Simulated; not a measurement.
# Structure of TlBiS₂

TlBiS₂, trigonal, space group R3̄m (No. 166), a = 4.053 Å and c = 21.275 Å. This is the relaxed structure, by LDA.

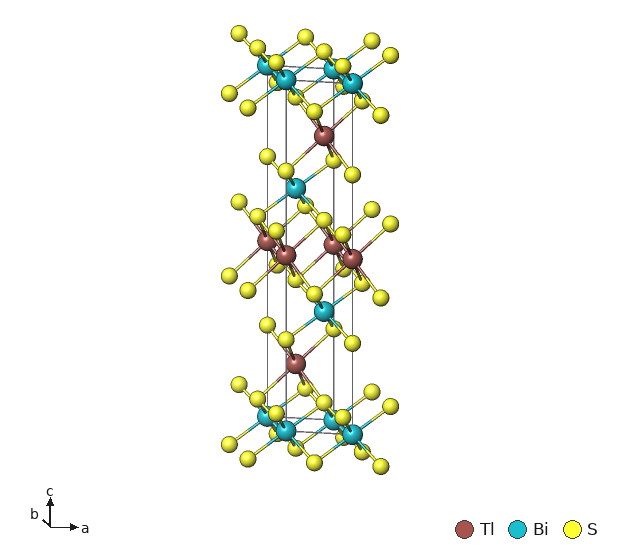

The frame is the conventional cell. Atoms beyond the cell are drawn where they complete the neighbours of those inside.

**By how many S atoms is Tl surrounded, and in which shape?** Six S, at the corners of a distorted octahedron, 3.07 Å away.

**How many S atoms surround each Bi, and how are they arranged?** Six S, at the corners of an octahedron, 2.81 Å away.

Run time: 15 s on 4 threads of Arm Neoverse V2, shared host (cell relaxation, LDA, TlBiS2, 4 atoms, k-mesh 9×9×9, cutoff 420 eV).
